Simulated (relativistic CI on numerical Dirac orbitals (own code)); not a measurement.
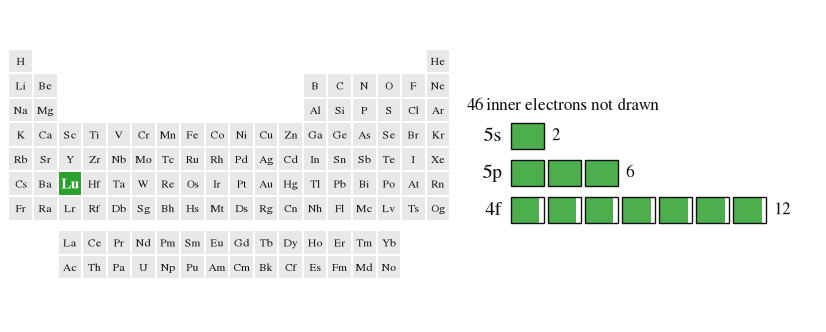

*Left, the place of lutetium in the periodic table; right, the outer shells of the leading configuration of the lowest level: a box for each of the 2l + 1 orbitals, shaded by the share of the shell that is filled, with the electron count at the right.*

## Run report: Lu⁵⁺, relativistic CI calculation

- system: Lu⁵⁺.
- method: Dirac-Coulomb-Breit CI, KLI orbitals optimised for each configuration, model QED (radiative potential, 1s self-energy scaled to tabulated hydrogen-like ionisation energies), valence Slater integrals scaled by 0.85 (relativistic CI on numerical Dirac orbitals, in-house)

**Input file**
```
atom Lu  Z=71  charge=5  electrons=66
nucleus A=175  rms_radius_fm=5.3700
hamiltonian dirac-coulomb  breit=on  qed=on  c_scale=1
orbitals kli  potential=per-configuration
slater_scale 0.85
correlation none
mixing on
configurations
  [Xe] 4f12
end
```

Hardware: 1 CPU thread, shared host.

The run was one of a batch that the task file lists, launched with:
```bash
python <driver script> task.json out
```

The program writes its results to a structured record and prints no log; tables and figures of this report are taken from that record.

**The lowest 13 levels**

```
Configuration                      Level  E (cm⁻¹)  LS purity (%)  Landé g  Lifetime (s; – stable or not computed)
         4f¹²                        ³H₆         0             99    1.164                                       –
         4f¹²           [(4f₇/₂)⁶] J = 4     6,513             57    1.125                                 2.5×10⁴
         4f¹²                        ³H₅    10,910            100    1.032                                2.9×10⁻²
         4f¹²  [(4f₅/₂)⁵ (4f₇/₂)⁷] J = 4    16,190             52    0.978                                7.5×10⁻²
         4f¹²                        ³F₃    18,760            100    1.082                                3.6×10⁻²
         4f¹²                        ³F₂    19,190             74    0.764                                 2.9×10²
         4f¹²           [(4f₅/₂)⁴] J = 4    26,660             50    0.942                                1.5×10⁻²
         4f¹²        J = 2 (even, mixed)    35,600             40    1.113                                1.6×10⁻²
         4f¹²                        ¹I₆    42,150             99    1.000                                3.3×10⁻²
         4f¹²                        ³P₀    45,420             93        –                                 3.6×10⁰
         4f¹²                        ³P₁    47,100            100    1.500                                4.1×10⁻²
         4f¹²                        ³P₂    49,050             60    1.286                                1.4×10⁻²
         4f¹²                        ¹S₀    92,980             93        –                                2.5×10⁻³
```

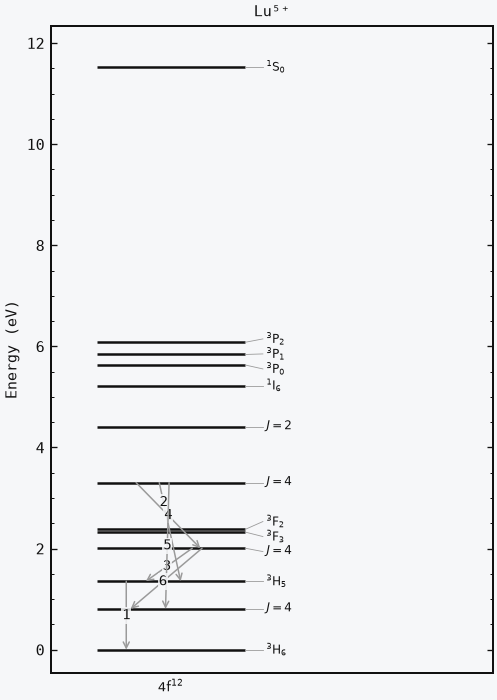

*Levels of Lu VI (Lu⁵⁺) with 6 numbered transitions. Rates are at computed energies.*

| No. | Upper | Lower | Type | λ (vacuum) | A (s⁻¹) |
| --- | --- | --- | --- | --- | --- |
| 1 | 4f¹² ³H₅ | 4f¹² ³H₆ | M1 | 916.3 nm | 34 |
| 2 | 4f¹² [(4f₅/₂)⁴] J = 4 | 4f¹² ³H₅ | M1 | 635.1 nm | 51 |
| 3 | 4f¹² [(4f₅/₂)⁵ (4f₇/₂)⁷] J = 4 | 4f¹² ³H₅ | M1 | 1897 nm | 2.4 |
| 4 | 4f¹² [(4f₅/₂)⁴] J = 4 | 4f¹² [(4f₅/₂)⁵ (4f₇/₂)⁷] J = 4 | M1 | 954.9 nm | 11 |
| 5 | 4f¹² [(4f₅/₂)⁴] J = 4 | 4f¹² [(4f₇/₂)⁶] J = 4 | M1 | 496.4 nm | 2.3 |
| 6 | 4f¹² [(4f₅/₂)⁵ (4f₇/₂)⁷] J = 4 | 4f¹² [(4f₇/₂)⁶] J = 4 | M1 | 1034 nm | 11 |

Line 2 has the largest rate; it falls in the visible region.

**Key numbers**

| quantity | value |
| --- | --- |
| outcome | converged |
| lowest level | 4f¹² ³H₆ |
| first excited level | 4f¹² [(4f₇/₂)⁶] J = 4, 6,513 cm⁻¹ |
| levels computed | 13 |
| SCF iterations | 13 |

**Notes**

To bear in mind: configurations can be misplaced by up to about 7 % of their energy; not all moves of one electron into or out of the f shell are listed, so low levels are missing; one configuration only, so levels of others that fall in the range are missing.

Run time: the calculation behind this took 0.14 s of wall time on one thread (processor not recorded).
